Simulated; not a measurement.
## TiTe2: optical spectrum from first principles

What colour and refractive index does TiTe2 have at this level of theory?

Main program and level: unnamed code; DFT, PBE, plane-wave PAW, default files, scalar-relativistic, independent-particle optical response without local fields.

## (1) Set-up

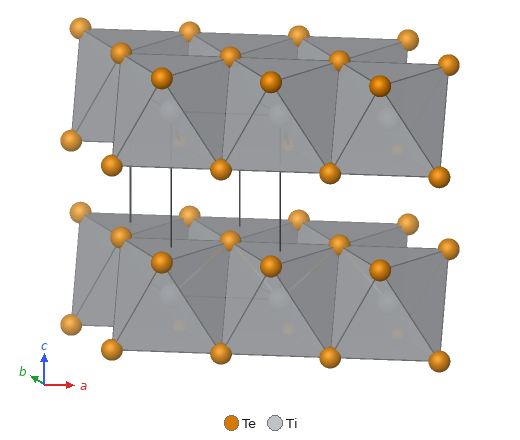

The starting structure, seen slightly off an axis (tellurium orange, titanium light grey). 2×1×1 cells are drawn. Some periodic images of atoms are drawn too.

## (2) Ground state and bands

First the ground state: is it a metal or has it a gap?

This step: DFT, PBE, plane-wave PAW, default files, scalar-relativistic, ground state.

input.yaml reads:

```yaml
crystal:
  lattice:
    - [3.777, 0.0, 0.0]
    - [-1.8885, 3.2709779501, 0.0]
    - [0.0, 0.0, 6.498]
  atoms:
    - { symbol: Te, position: [0.3333333333, 0.6666666667, 0.7372] }
    - { symbol: Te, position: [0.6666666667, 0.3333333333, 0.2628] }
    - { symbol: Ti, position: [0.0, 0.0, 0.0] }
kpoints:
  mp_grid: { grid: [7, 7, 4] }
  band_path:
    path:
      - [[0.0, 0.0, 0.0], [0.5, 0.0, 0.0], [0.33333333, 0.33333333, 0.0], [0.0, 0.0, 0.0], [0.0, 0.0, 0.5], [0.5, 0.0, 0.5], [0.33333333, 0.33333333, 0.5], [0.0, 0.0, 0.5]]
      - [[0.5, 0.0, 0.5], [0.5, 0.0, 0.0]]
      - [[0.33333333, 0.33333333, 0.0], [0.33333333, 0.33333333, 0.5]]
    npoints: 6
scf:
  occupations: { method: fermi_dirac, width: 0.05 }
  n_extra_bands: 7
hamiltonian:
  xc: pbe
  pseudopotentials: { kind: paw }
output:
  forces: true
  stress: true
  populations: true
  write_bands: true
  write_density: true
  write_potential: true
  elf: true
  volumetric_format: npy
```

Command:

```
dft run input.yaml --threads 4 --pin off --max-ram 8192MiB --backend cpu --events-out ev --progress --plain --runs-dir out
```

Numbers of over 12 decimals in the logs are rounded to 6 here.

Output:

```text
scf.n_extra_bands = 7 over 22 filled bands (N_el = 44.0): the run solves 29 bands
Engine: dft, x86_64-unknown-linux-gnu
Pseudopotentials: kind: paw
Pseudopotential: Te, paw, valence charge 16, recommended cutoff 420 eV (normal), Te.paw
Pseudopotential: Ti, paw, valence charge 12, recommended cutoff 420 eV (normal), Ti.paw
Functional definition: PBE
  parameter kappa = 0.804
  parameter beta = 0.066725
  exchange = pbe_x(kappa = kappa, mu = beta*pi^2/3)
  correlation = pbe_c(beta = beta)
Crystal: 3 atoms, lattice volume = 80.279 Å³
Basis set: ecut = 420 eV, 1581 PW (Γ), exchange–correlation on 54×54×90 points (8 copies of the dense FFT grid, shifted against one another)
Bands: 29, of which v1, the nominal top of the filled ones, is band 22 counted from 1 (21 counted from 0)
Symmetry: 12 space group operations
Space group: P-3m1 (ITA 164), of the structure as read, at distance tolerance 4.3e-5 Å
k-points: 28 of 196
Non-local potential: Te, projectors of the file, l = 0: 2, l = 1: 2, l = 2: 2, l = 3: 2
Non-local potential: Ti, projectors of the file, l = 0: 3, l = 1: 2, l = 2: 3, l = 3: 1
PAW form: soft (Blöchl's): semilocal exchange-correlation on the pseudo side does not see the compensation charge
PAW one-centre angular grid: Te, 590 points (default); XC on 64 Gauss nodes
PAW one-centre angular grid: Ti, 590 points (default); XC on 64 Gauss nodes
Initial density: superposition of atomic densities (neutral atoms: chi_scale 0, normalization atom), corrected by the library's trained network
Initial wavefunctions: pseudopotential atomic-orbital guess
Functional: x = pbe(κ = 0.804, μ = 0.219515), c = pbe(β = 0.066725)
SCF iter   1: F=—  HF=-16461.683690 eV  |F-HF|=—  |Δ(HF+E_count)|=         —  Δρ=3.12e-3  dr2=1.29e-2  ethr=1.77e-3  ⟨swp⟩=6.5  Hψ=3745  notcnv=0
preconditioner: auto → LDOS  [metal: Δε(μ)=0.104 eV  Ē_g=7.495 eV  σ=0.050 eV  W_gap=0.44  n_scr=22 (ndim 8)  ℏωp=16.6 eV  f_vac=0.014  D(μ)=1.25/eV (n_scr^D=2)  β→1.0]
SCF iter   2: F=—  HF=-16461.684675 eV  |F-HF|=—  |Δ(HF+E_count)|=   9.85e-4  Δρ=3.76e-3  dr2=2.20e-2  ethr=2.92e-5  ⟨swp⟩=2.0  Hψ=1801  notcnv=0  defer=18
SCF iter   3: F=—  HF=-16461.682087 eV  |F-HF|=—  |Δ(HF+E_count)|=   2.59e-3  Δρ=6.51e-4  dr2=7.20e-4  ethr=2.92e-5  ⟨swp⟩=2.8  Hψ=1178  notcnv=0  defer=18
SCF iter   4: F=—  HF=-16461.682026 eV  |F-HF|=—  |Δ(HF+E_count)|=   6.03e-5  Δρ=1.29e-4  dr2=2.35e-5  ethr=1.64e-6  ⟨swp⟩=1.3  Hψ=810  notcnv=0  defer=18
SCF iter   5: F=—  HF=-16461.682010 eV  |F-HF|=—  |Δ(HF+E_count)|=   1.65e-5  Δρ=3.99e-5  dr2=2.38e-6  ethr=5.33e-8  ⟨swp⟩=2.0  Hψ=1379  notcnv=0  defer=18
SCF iter   6: F=-16461.682010 eV  HF=-16461.682010 eV  |F-HF|=4.91e-8  |Δ(HF+E_count)|=   1.98e-7  Δρ=9.89e-6  dr2=4.56e-8  ethr=2.27e-10  ⟨swp⟩=10.6  Hψ=5749  notcnv=0
SCF 1 converged in 6 iterations: F = -16461.682010 eV  dr2 = 4.56e-8
  greatest PAW one-centre occupation: 0.999 electrons in one spin orbital (limit 2), on the Ti atom at site 2 (counted from 0), in its partial waves of l = 0
NSCF: frozen V_eff on 57 k-points
SCF converged after 6 iterations
Free energy (F): -16461.682010 eV
Harris-Foulkes:  -16461.682010 eV  (|F-HF|=4.91e-8)
Internal energy: -16461.671157 eV  (E = F + TS)
E sigma→0 (E₀):  -16461.676583 eV
Entropy (-TS):   -0.010853 eV (-3.618 meV/atom)
Fermi energy:    10.250542 eV
--- Per-component energies (eV) ---
  E_band       = -668.390868
  E_kinetic    = 633.172123
  E_local      = -3434.157862  (includes V_loc(G=0)·N_el)
  E_nonlocal   = -611.954132
  E_hartree    = 2003.355125
  E_xc         = -346.531406
  E_vxc        = -330.931290  (∫ρ·V_xc dr)
  E_paw        = -10372.613091  (= ΣΔE_a)
  E_vpaw       = -931.237022  (= ΣTr[D̂ρ^β])
  E_aug_tail   = -0.000223  (compensation charges beyond the density's cutoff)
  E_ewald      = -4332.941691
  E_smearing   = -0.010853  (= −TS)
  E_closure    = 0.000000  (closes the sum)
  Σ components = -16461.682010   (vs F -16461.682010, Δ=0.00e0)
--- Forces (eV/Å), atoms counted from 1 ---
  atom   1  Te     0.00000000    -0.00000000     0.01190820
  atom   2  Te     0.00000000     0.00000000    -0.01190820
  atom   3  Ti     0.00000000    -0.00000000     0.00000000
  max |Σ_I F_I| component: 1.05e-30 eV/Å
--- Stress (GPa, compression-positive) ---
        0.779159       0.000000      -0.000000
        0.000000       0.779159      -0.000000
       -0.000000       0.000000       1.092662
  P = ⅓ Tr σ = 0.8837 GPa (8.837 kbar)
--- Band table (eV; the first three rows and the last of 28) ---
  k-point 0: bands = [... 18 lower, 8.5958, 10.6225, 10.6719, 10.6719, 10.8384, 11.3395, 11.3395, 13.3289, ... 3 higher]
  k-point 1: bands = [... 18 lower, 8.6307, 9.2516, 10.6661, 10.6661, 11.1723, 11.1723, 11.2183, 13.5498, ... 3 higher]
  k-point 2: bands = [... 18 lower, 8.6678, 8.6678, 10.6613, 10.6613, 11.0222, 11.0222, 11.2923, 13.7597, ... 3 higher]
  k-point 27: bands = [... 18 lower, 7.0685, 7.3123, 8.5104, 8.6323, 11.0980, 11.1901, 11.5165, 12.8701, ... 3 higher]
--- Löwdin populations: 3 sites ---
  site symbol       q [e]
     0     Te     16.1636
     1     Te     16.1636
     2     Ti     11.4844
  spilling = 0.004281 (of n_electrons = 44.000000)
```

The job ended after 0.77 s (4 threads of AMD EPYC 9R45, shared host; peak memory 0.49 GiB).

In the SCF lines HF is the Harris–Foulkes energy and dr2 the Hartree energy of the density residual, in eV; the loop may stop once dr2 is under the threshold and the program's other checks hold. Hψ counts applications of the Hamiltonian.

Read-outs, printed or worked out from the files:

```
free energy         : -16461.6820 eV
Fermi energy        : 10.25 eV
electrons           : 44
symmetry operations : 12
pressure            : 0.8837 GPa
volume              : 80.28 Å³
gap on the path     : 0 eV
```

There are states at the Fermi level within the smearing, so the occupations stay smeared and the carriers get a Drude term. The cell is left with a pressure of 0.9 GPa and forces up to 0.01 eV/Å, as it stands unrelaxed at this level.

The electronic bands at the labelled points (eV, zero at the Fermi level; # counts the bands kept):

| point | #5 | #6 | #7 | #8 | #9 | #10 | #11 | #12 |
| --- | --- | --- | --- | --- | --- | --- | --- | --- |
| Γ | -1.66 | 0.37 | 0.42 | 0.42 | 0.59 | 1.09 | 1.09 | 3.08 |
| M | -2.70 | -2.38 | -1.73 | -1.11 | 0.04 | 1.18 | 1.50 | 2.44 |
| K | -3.64 | -2.34 | -2.33 | -2.33 | 1.00 | 1.45 | 1.45 | 2.09 |
| Γ | -1.66 | 0.37 | 0.42 | 0.42 | 0.59 | 1.09 | 1.09 | 3.08 |
| A | -1.58 | -1.58 | 0.41 | 0.41 | 0.77 | 0.77 | 1.04 | 3.51 |
| L | -2.39 | -2.00 | -0.96 | -0.59 | -0.24 | 1.17 | 1.48 | 2.63 |
| H | -3.67 | -3.20 | -1.69 | -1.69 | 1.01 | 1.02 | 1.02 | 3.01 |
| A | -1.58 | -1.58 | 0.41 | 0.41 | 0.77 | 0.77 | 1.04 | 3.51 |
| jump to L | -2.39 | -2.00 | -0.96 | -0.59 | -0.24 | 1.17 | 1.48 | 2.63 |
| M | -2.70 | -2.38 | -1.73 | -1.11 | 0.04 | 1.18 | 1.50 | 2.44 |
| jump to K | -3.64 | -2.34 | -2.33 | -2.33 | 1.00 | 1.45 | 1.45 | 2.09 |
| H | -3.67 | -3.20 | -1.69 | -1.69 | 1.01 | 1.02 | 1.02 | 3.01 |

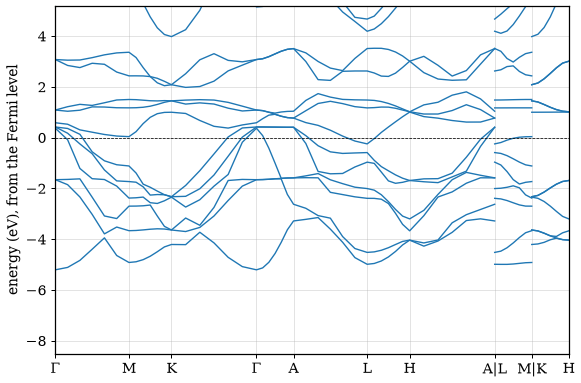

Electronic bands along the path.

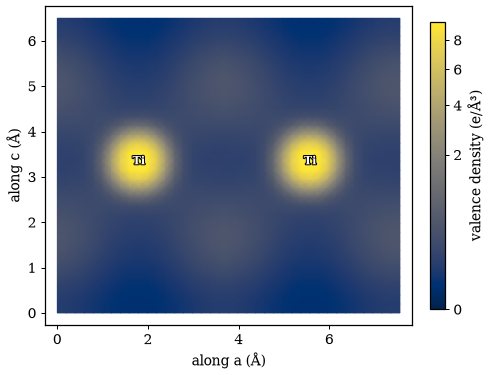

Valence density in the ac plane at fractional y = 0.000, with atoms of Ti within 0.2 Å of it. It is the smooth field of the valence electrons, not physical close to the nuclei. The map starts off the cell's origin, so that atoms lie inside it. The colour scale is stretched toward low values.

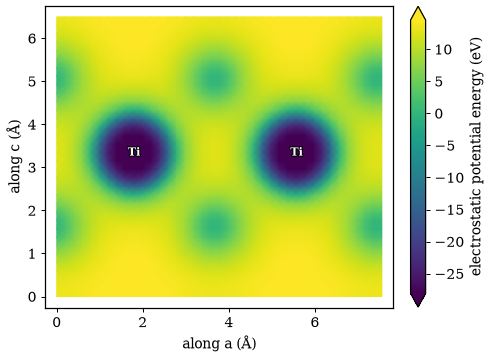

Electrostatic potential energy in the ac plane at fractional y = 0.000, with atoms of Ti within 0.2 Å of it. With pseudopotentials it is smooth inside the atoms' cores, unlike the true potential. The map starts off the cell's origin, so that atoms lie inside it.

## (3) Spectrum

With the density converged, the vertical transitions are summed over the zone.

This step: DFT, PBE, plane-wave PAW, default files, scalar-relativistic, independent-particle optical response without local fields.

input.yaml, the sections that differ from step 2:

```yaml
kpoints:
  mp_grid: { grid: [9, 9, 5] }
scf:
  occupations: { method: fermi_dirac, width: 0.05 }
output:
  optics:
    e_range: [0, 22]
    de: 0.05
    sigma: 0.15
    drude_damping: 0.1
    nscf_kmesh: { grid: [15, 15, 7] }
    bands: { spectra_wanted_up_to: 22 }
# crystal, hamiltonian: as in step 2
```

Output:

```text
[...]
Crystal: 3 atoms, lattice volume = 80.279 Å³
Basis set: ecut = 420 eV, 1581 PW (Γ)
Bands: 27, of which v1, the nominal top of the filled ones, is band 22 counted from 1 (21 counted from 0)
[... 1 set-up line as in the run before ...]
[...]
k-points: 50 of 405
[...]
SCF iter   1: F=—  HF=-16461.682366 eV  |F-HF|=—  |Δ(HF+E_count)|=         —  Δρ=3.14e-3  dr2=1.47e-2  ethr=1.77e-3  ⟨swp⟩=6.0  Hψ=6063  notcnv=0
[...]
SCF iter   9: F=-16461.680787 eV  HF=-16461.680787 eV  |F-HF|=3.64e-12  |Δ(HF+E_count)|=  8.37e-11  Δρ=8.76e-8  dr2=5.45e-12  ethr=1.00e-12  ⟨swp⟩=2.2  Hψ=4259  notcnv=0
SCF 1 converged in 9 iterations: F = -16461.680787 eV  dr2 = 5.45e-12
[...]
NSCF: frozen V_eff on 165 k-points
output.optics: what the bands over the 70 summed would add to eps1, eps2 and the energy-loss function is held between a lower and an upper bound (7 Lanczos steps). eps1, eps2 and their loss function (loss_summed_bands) are given on every row as the summed bands alone make them. Along an axis, on a row where the two bounds hold the loss function to about 1 % of the greater of itself and 0.5 % of |1/eps|, its cell (loss_completed) is given, with the completed eps1 and eps2 that it is formed of (a cell that is left empty reads nan in the table and null in the record). The two bounds hold it so along every axis on all 440 rows up to 22.000 eV. [rest of the remark cut]
SCF converged after 9 iterations
Free energy (F): -16461.680787 eV
[...]
Internal energy: -16461.668891 eV  (E = F + TS)
E sigma→0 (E₀):  -16461.674839 eV
Entropy (-TS):   -0.011896 eV (-3.965 meV/atom)
Fermi energy:    10.273036 eV
[...]
--- Band table (eV; the first three rows and the last of 50) ---
  k-point 0: bands = [... 18 lower, 8.5919, 10.6228, 10.6690, 10.6690, 10.8409, 11.3382, 11.3382, 13.3270, ... 1 higher]
  k-point 1: bands = [... 18 lower, 8.6157, 9.6123, 10.6650, 10.6650, 11.1769, 11.2206, 11.2206, 13.4811, ... 1 higher]
  k-point 2: bands = [... 18 lower, 8.6564, 8.6564, 10.6592, 10.6592, 11.0492, 11.0492, 11.2831, 13.7175, ... 1 higher]
  k-point 49: bands = [... 18 lower, 6.4745, 7.1846, 8.5098, 8.5098, 11.2574, 11.2983, 11.2983, 13.1550, ... 1 higher]
```

Run time: 4 min. Hardware: 4 threads; peak memory 2.5 GiB.

Numbers from this step:

| Property | Result |
| --- | --- |
| main peak of the optical conductivity above 1 eV, first axis | 7.300 eV |
| centre of weight of the strongest loss peak in the window | 17.28 eV |
| Drude plasma energy, first axis | 3.447 eV |
| bands summed | 70 |
| spectra valid up to | 29.82 eV |
| program's estimate of the k-sum error in Im epsilon | 0.02 % |
| electrons in the f-sum | 32.82 |

The Im ε has structure finer than the step of the table below, so its rows give means over 1 eV, whole bins alone (the curve runs from 0.3 to 22 eV). Peaks (eV: height): E ∥ x or y 0.7: 47.3; E ∥ z 2.9: 17.1, 6.8: 8.09.

The Im ε by photon energy; means over each step:

| photon energy (eV) | E ∥ x or y | E ∥ z |
| --- | --- | --- |
| 1 | 34.6 | 10.4 |
| 2 | 11.4 | 10.8 |
| 3 | 10.8 | 15.7 |
| 4 | 9.74 | 11.1 |
| 5 | 5.83 | 7.47 |
| 6 | 3.40 | 5.85 |
| 7 | 6.34 | 7.51 |
| 8 | 6.03 | 4.77 |
| 9 | 3.70 | 3.90 |
| 10 | 2.47 | 2.59 |
| 11 | 1.69 | 1.86 |
| 12 | 1.53 | 1.30 |
| 13 | 1.07 | 0.830 |
| 14 | 0.682 | 0.652 |
| 15 | 0.447 | 0.429 |
| 16 | 0.319 | 0.326 |
| 17 | 0.241 | 0.236 |
| 18 | 0.202 | 0.195 |
| 19 | 0.181 | 0.173 |
| 20 | 0.144 | 0.164 |
| 21 | 0.132 | 0.148 |

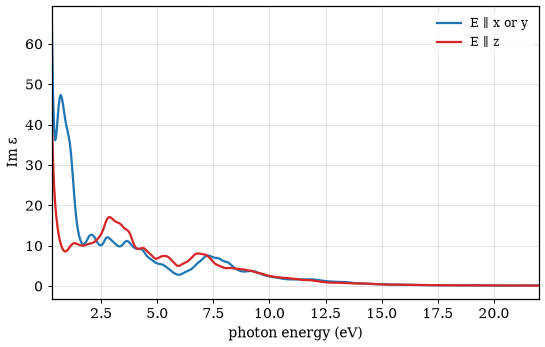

Im ε against photon energy.

Re ε against photon energy:

| photon energy (eV) | E ∥ x or y | E ∥ z |
| --- | --- | --- |
| 2 | 2.29 | 11.3 |
| 4 | -0.680 | -1.19 |
| 6 | 0.775 | 0.720 |
| 8 | -1.87 | -2.05 |
| 10 | -2.04 | -2.18 |
| 12 | -1.21 | -1.50 |
| 14 | -0.784 | -0.675 |
| 16 | -0.224 | -0.217 |
| 18 | 0.144 | 0.128 |
| 20 | 0.362 | 0.360 |
| 22 | 0.525 | 0.508 |

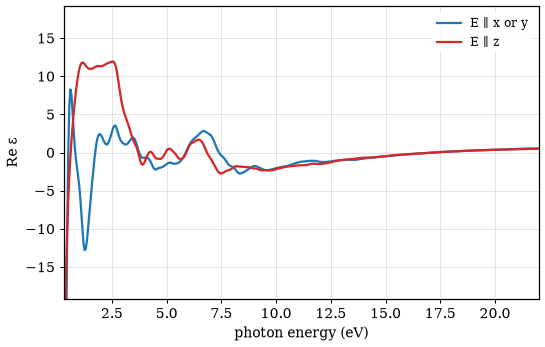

Re ε against photon energy. Below 1 eV the curve runs off the scale.

The reflectivity at normal incidence by photon energy; read off at these points:

| photon energy (eV) | E ∥ x or y (%) | E ∥ z (%) |
| --- | --- | --- |
| 1.0 | 65.4 | 36.1 |
| 1.2 | 67.8 | 38.5 |
| 2.0 | 43.0 | 38.4 |
| 3.0 | 42.0 | 46.2 |
| 3.8 | 43.9 | 48.1 |
| 4.0 | 42.7 | 44.7 |
| 4.4 | 45.4 | 41.9 |
| 5.0 | 39.8 | 35.1 |
| 6.0 | 18.2 | 28.3 |
| 7.0 | 29.9 | 40.5 |
| 8.0 | 42.1 | 42.4 |
| 8.4 | 46.9 | 41.0 |
| 9.0 | 40.5 | 43.0 |
| 9.8 | 47.6 | 48.2 |
| 10.0 | 47.2 | 48.2 |
| 11.0 | 42.0 | 46.3 |
| 12.0 | 40.8 | 50.1 |
| 12.4 | 44.5 | 53.1 |
| 13.0 | 43.4 | 49.3 |
| 13.7 | 49.1 | 47.8 |
| 14.0 | 48.7 | 45.1 |
| 15.0 | 47.3 | 50.3 |
| 16.0 | 41.3 | 39.9 |
| 17.0 | 30.0 | 32.9 |
| 18.0 | 17.0 | 18.5 |
| 19.0 | 9.61 | 9.51 |
| 20.0 | 6.26 | 6.33 |
| 21.0 | 3.36 | 4.42 |
| 22.0 | 2.72 | 2.96 |

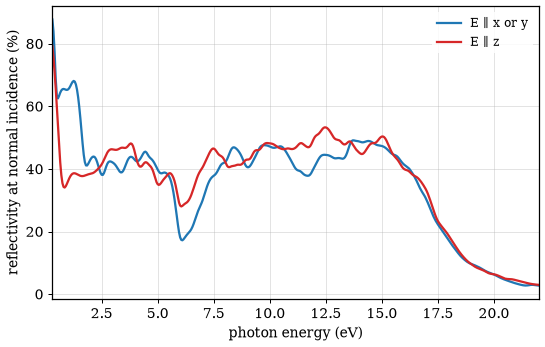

Reflectivity at normal incidence against photon energy.

Values under 1 per cm are given as 1. The absorption coefficient by photon energy:

| photon energy (eV) | E ∥ x or y (1/cm) | E ∥ z (1/cm) |
| --- | --- | --- |
| 2.00 | 4.6e5 | 2.9e5 |
| 4.00 | 9.1e5 | 9.6e5 |
| 6.00 | 6.3e5 | 9.0e5 |
| 8.00 | 1.6e6 | 1.5e6 |
| 10.00 | 1.6e6 | 1.7e6 |
| 12.00 | 1.5e6 | 1.6e6 |
| 14.00 | 1.4e6 | 1.3e6 |
| 16.00 | 9.0e5 | 9.0e5 |
| 18.00 | 4.1e5 | 4.2e5 |
| 20.00 | 2.4e5 | 2.8e5 |
| 22.00 | 2.2e5 | 2.1e5 |

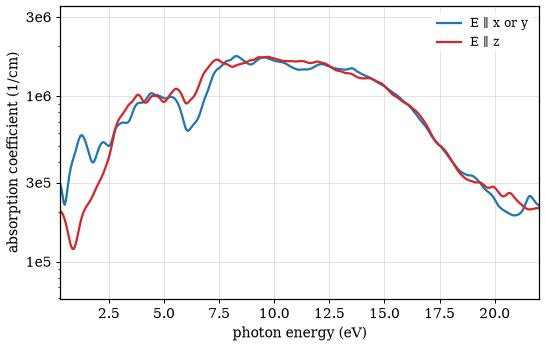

Absorption coefficient against photon energy.

Table of loss function −Im 1/ε at q → 0 by energy loss; read off at these points:

| energy loss (eV) | E ∥ x or y | E ∥ z |
| --- | --- | --- |
| 1.0 | 0.0257 | 0.0453 |
| 2.0 | 0.0770 | 0.0441 |
| 3.0 | 0.0886 | 0.0535 |
| 4.0 | 0.106 | 0.0998 |
| 5.0 | 0.166 | 0.146 |
| 6.0 | 0.329 | 0.194 |
| 7.0 | 0.135 | 0.125 |
| 8.0 | 0.150 | 0.184 |
| 9.0 | 0.221 | 0.199 |
| 10.0 | 0.242 | 0.227 |
| 11.0 | 0.375 | 0.295 |
| 12.0 | 0.397 | 0.330 |
| 13.0 | 0.507 | 0.495 |
| 14.0 | 0.629 | 0.741 |
| 15.0 | 1.05 | 0.985 |
| 16.0 | 2.09 | 2.11 |
| 17.0 | 4.19 | 4.25 |
| 17.2 | 4.32 | 4.63 |
| 18.0 | 3.29 | 3.60 |
| 19.0 | 1.72 | 1.64 |
| 20.0 | 0.948 | 1.07 |
| 21.0 | 0.504 | 0.705 |
| 22.0 | 0.484 | 0.488 |

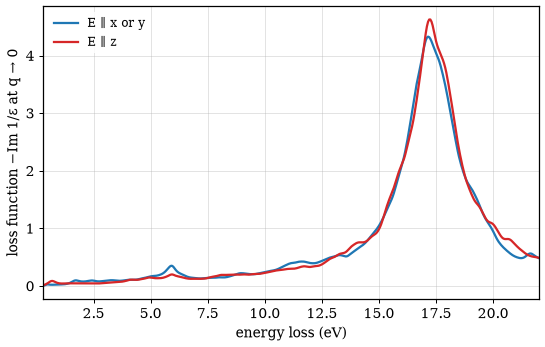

Loss function −Im 1/ε at q → 0 against energy loss.

From ε follow the optical constants at some laser and lamp lines:

| wavelength (nm) | n xy | k xy | R (%) xy | 1/α xy | n z | k z | R (%) z | 1/α z |
| --- | --- | --- | --- | --- | --- | --- | --- | --- |
| 1064 | 3.41 | 4.720 | 67.4 | 18 nm | 3.70 | 1.371 | 38.2 | 62 nm |
| 633 | 2.73 | 2.250 | 42.5 | 22 nm | 3.66 | 1.432 | 38.4 | 35 nm |
| 532 | 2.47 | 2.197 | 41.4 | 19 nm | 3.76 | 1.545 | 39.9 | 27 nm |
| 450 | 2.75 | 2.189 | 41.7 | 16 nm | 3.83 | 2.153 | 45.2 | 17 nm |
| 405 | 2.45 | 2.212 | 41.6 | 15 nm | 3.34 | 2.444 | 46.2 | 13 nm |
| 365 | 2.45 | 2.034 | 38.9 | 14 nm | 2.96 | 2.562 | 46.8 | 11 nm |
| 308 | 2.08 | 2.238 | 42.6 | 11 nm | 2.09 | 2.317 | 44.0 | 11 nm |

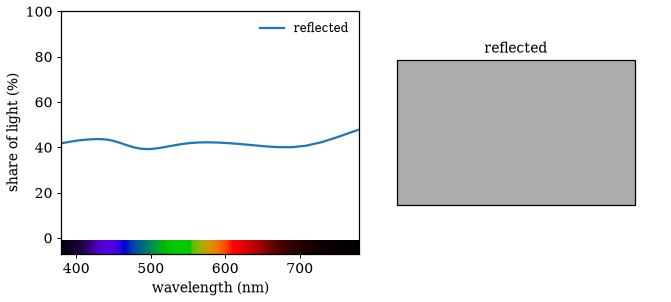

Light reflected across the visible range, with the colour that it makes of daylight (sRGB).

A polished face would reflect 41 % of daylight and look light grey (CIE x = 0.313, y = 0.326 under D65).

## (4) Results

```
gap on the path                                                       : 0 eV
main peak of the optical conductivity above 1 eV, first axis          : 7.30 eV
Drude plasma energy, first axis                                       : 3.45 eV
centre of weight of the strongest loss peak in the window, first axis : 17.3 eV
```

At this level (PBE, independent particles) TiTe2 is a metal with a Drude plasma energy of 3.4 eV along x, 3.4 eV along y and 2.3 eV along z; it reflects 43 % at 550 nm for E ∥ x. Along x the bare Drude plasma energy is 3.4 eV; Re ε first rises through zero at 0.50 eV, far lower, because interband transitions screen the carriers. Im ε is 38 there, so the loss peak at that energy is weak. The strongest loss structure up to 22 eV has its centre of weight at 17.3 eV; a free-electron gas of the 32.8 electrons in the f-sum would put its plasmon at 23.7 eV. A polished face would reflect 41 % of daylight and look light grey (CIE x = 0.313, y = 0.326 under D65). In the base run ε includes the program's bounded estimate of what the bands above those summed add. The carriers' damping of 0.1 eV is typed, not computed; at 0.8 eV the carriers give 5 % of Im ε along the first axis; the rest comes from the sum over bands, which at low energy also holds close bands and the noise of the mesh. Spin-orbit coupling is left out although heavy atoms are present. The Fermi-Dirac width of 0.05 eV acts as an electron temperature of 580 K in the carriers' term.

[Logs are printed without paths, hosts, clocks, repeated set-up lines and the standing remarks that a program may print on its own settings, such as how far it seeks lower states.]

[Hosts, paths, dates, database ids (printed as entryN), source tags and the programs' standing remarks are cut or masked in the printed files.]
